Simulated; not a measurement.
System: PbS (Galena), space group Fm-3m.

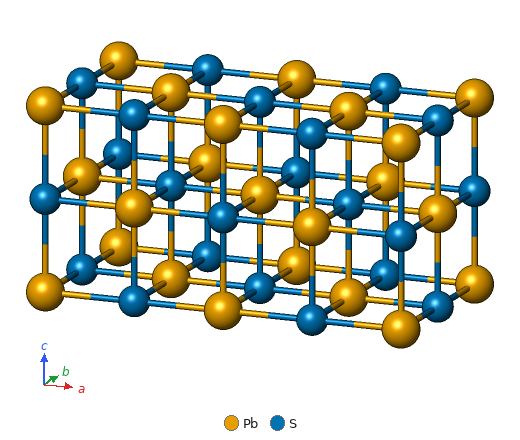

The structure (lead orange, sulfur blue). 2×1×1 conventional cells are drawn. Some periodic images of atoms are drawn too.

The structure is cubic, space group Fm-3m (No. 225). The conventional cell has a = 5.931 Å, b = 5.931 Å, c = 5.931 Å, α = 90.00°, β = 90.00°, γ = 90.00°. Nearest to Pb lie 6 S at 2.97 Å. Nearest to S lie 6 Pb at 2.97 Å. Farther neighbours and most contacts between anions are not listed.

```
Pb S
1.0
     0.00000    2.96575    2.96575
     2.96575    0.00000    2.96575
     2.96575    2.96575    0.00000
Pb S
1 1
Direct
  0.00000 0.00000 0.00000
  0.50000 0.50000 0.50000
```

Level of theory: DFT, PBE, plane-wave PAW, default files, scalar-relativistic, independent-particle optical response without local fields. Settings: response mesh 6×6×6, line width 0.15 eV, cutoff 420 eV, fixed occupations. Excitons and phonon-assisted transitions are missing, and so are local fields; PBE gaps are as a rule too small, which pulls the onset down and ε∞ up, while the missing spin-orbit coupling works the other way with such heavy atoms.

The database entry behind the starting cell differs from later determinations by our own check (about 0.1 % short), so it need not match the best structure at ambient conditions.

Q: What does the calculation give for the Im ε against photon energy?

Light drives vertical transitions, so the absorption sets in only above the least direct gap, 0.36 eV, apart from the broadening. The Im ε, any direction has its highest peak at 3 eV. It passes 3 % of its top at 0.5 eV.

The Im ε, any direction has structure finer than the step of the table below, so its rows give means over 1 eV, whole bins alone (the curve runs from 0 to 15 eV). Peaks (eV: height): 3.0: 36.8.

The Im ε, any direction by photon energy; means over each step:

| photon energy (eV) | Im ε, any direction |
| --- | --- |
| 1 | 2.98 |
| 2 | 12.1 |
| 3 | 30.0 |
| 4 | 12.8 |
| 5 | 5.66 |
| 6 | 3.17 |
| 7 | 3.19 |
| 8 | 2.69 |
| 9 | 3.19 |
| 10 | 2.33 |
| 11 | 1.86 |
| 12 | 1.46 |
| 13 | 0.898 |
| 14 | 0.516 |

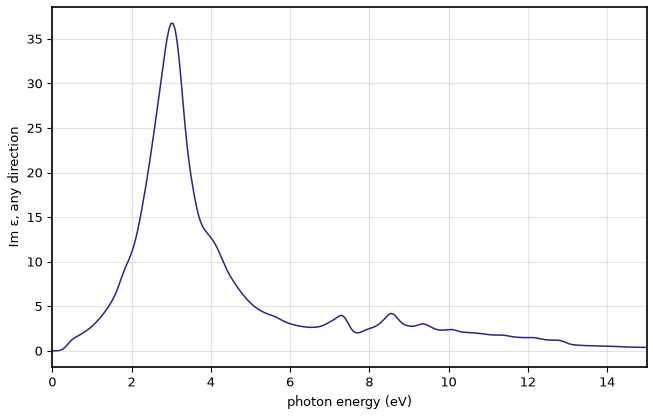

Im ε, any direction, plotted against photon energy.

Run time: 2.6 s on 4 threads of Arm Neoverse V2, shared host (SCF and optical response, PBE, PbS, 2 atoms, k-mesh 7×7×7, cutoff 420 eV, dense mesh 6×6×6).

[Logs are printed without paths, hosts, clocks, repeated set-up lines and the standing remarks that a program may print on its own settings, such as how far it seeks lower states.]

[Hosts, paths, dates, database ids (printed as entryN), source tags and the programs' standing remarks are cut or masked in the printed files.]
